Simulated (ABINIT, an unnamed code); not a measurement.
LiCl (Fm-3m), treated twice.

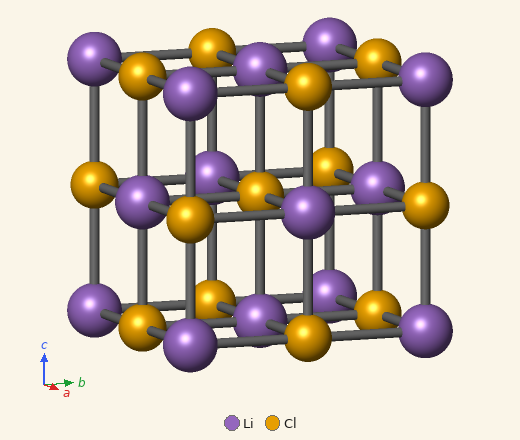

The structure (lithium purple, chlorine orange). Some periodic images of atoms are drawn too.

The database entry behind the starting cell differs from later determinations by our own check (0.1 to 0.3 % short, probably kX units), so it need not match the best structure at ambient conditions.

```xyz
2
Lattice="0.0000 2.5648 2.5648 2.5648 0.0000 2.5648 2.5648 2.5648 0.0000" Properties=species:S:1:pos:R:3 pbc="T T T"
Li    0.0000    0.0000    0.0000
Cl    2.5648    2.5648    2.5648
```

The cell and positions come from the Crystallography Open Database and are kept as given unless a step says otherwise.

The first (ABINIT, G0W0 on LDA, norm-conserving files, 4×4×4 mesh, 68 bands, screening to 141.5 eV, Godby-Needs plasmon pole) moved the gap on the mesh from 5.99 eV to 8.88 eV.

**Question.** What gap does the second give (ABINIT, G0W0 on LDA, norm-conserving files, 4×4×4 mesh, 160 bands, screening to 217.7 eV, Godby-Needs plasmon pole)?

8.99 eV, that is +0.10 eV from the first. More bands and a higher cutoff deepen the correlation part, unequally for the two edges.

In the G0W0 run levels were corrected at 1 k point alone, so a gap called «on the mesh» is the least over those, and an edge elsewhere would be missed.

The 4×4×4 mesh is coarse for this cell, which bears on the long-range parts of exchange and screening.

Wall times in the study that this comes from, which may hold more runs than are used here (ABINIT, LDA, LiCl, 2 atoms, cutoff 33 Ha), all on 1 thread of Arm Neoverse V2, shared host:

| run | k-mesh | bands | screening cutoff | frequencies | wall time |
| --- | --- | --- | --- | --- | --- |
| SCF | 8×8×8 | – | – | – | 11 s |
| states at fixed density | 4×4×4 | 176 | – | – | 55 s |
| screening | 4×4×4 | 68 | 5.2 Ha | plasmon pole | 12 s |
| G0W0 self-energy | 4×4×4 | 68 | 5.2 Ha | plasmon pole | 4.5 s |
| screening | 4×4×4 | 160 | 8 Ha | plasmon pole | 46 s |
| G0W0 self-energy | 4×4×4 | 160 | 8 Ha | plasmon pole | 24 s |

Each time is that of one step. Some steps read the files of earlier runs, which need not all be listed here.

[Paths, hosts, dates, memory and timing lines, banners, echoed tables and standing remarks are left out of the program output.]

[Logs are printed without paths, hosts, clocks, repeated set-up lines and the standing remarks that a program may print on its own settings, such as how far it seeks lower states.]

[Runs of the session that timed out or met a known fault of the program may be left out.]

[Hosts, paths, dates, database ids (printed as entryN), source tags and the programs' standing remarks are cut or masked in the printed files.]

[G0W0 gaps are taken among the corrected bands and points alone; a level outside them can change the order at an edge.]

[Where the unnamed code stands beside ABINIT at settings called matched, ABINIT's density can come from a denser mesh and the files from another edition; pairs whose starting gaps differed by over 0.03 eV were left out, so agreement reads better than it is.]
